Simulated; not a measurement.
# Reflectivity of AgBr

AgBr (space group Fm3̄m, No. 225); a = 5.740 Å. The program computed the response with PBEsol and spin–orbit coupling, for independent particles, on a mesh of 10 × 10 × 10 k-points with the bands interpolated in between, with Gaussian lines of 0.17 eV full width. The curve follows from the dielectric function.

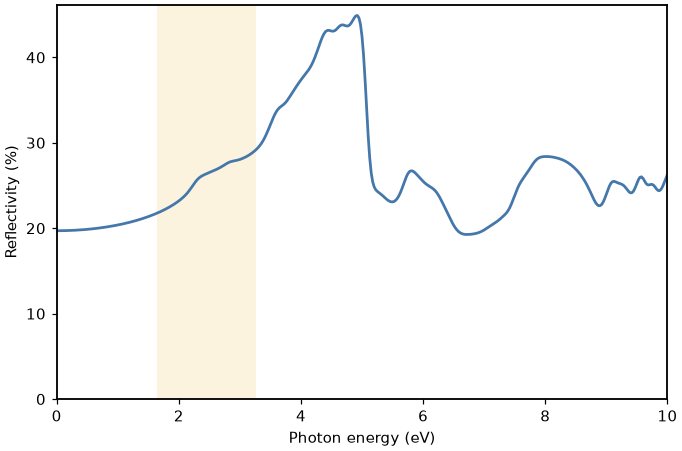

At normal incidence a surface in air reflects 20.4 % of light of 1.0 eV. In the range shown reflectivity peaks at 4.9 eV with 45 %. Visible light is shaded.

The attraction between electron and hole is left out; it would move strength to lower energies. Local fields are left out too. The smallest gap of all, 0.42 eV, is indirect; the weak absorption that sets in there needs phonons and is missing here. PBEsol as a rule gives too small gaps, so direct absorption probably starts at a higher energy in the real crystal.

Cost of the run (SCF, optical response and bands, PBEsol, spin-orbit, AgBr, 2 atoms, k-mesh 7×7×7, cutoff 420 eV, dense mesh 10×10×10): 60 s of wall time on 4 threads of Arm Neoverse V2, shared host.
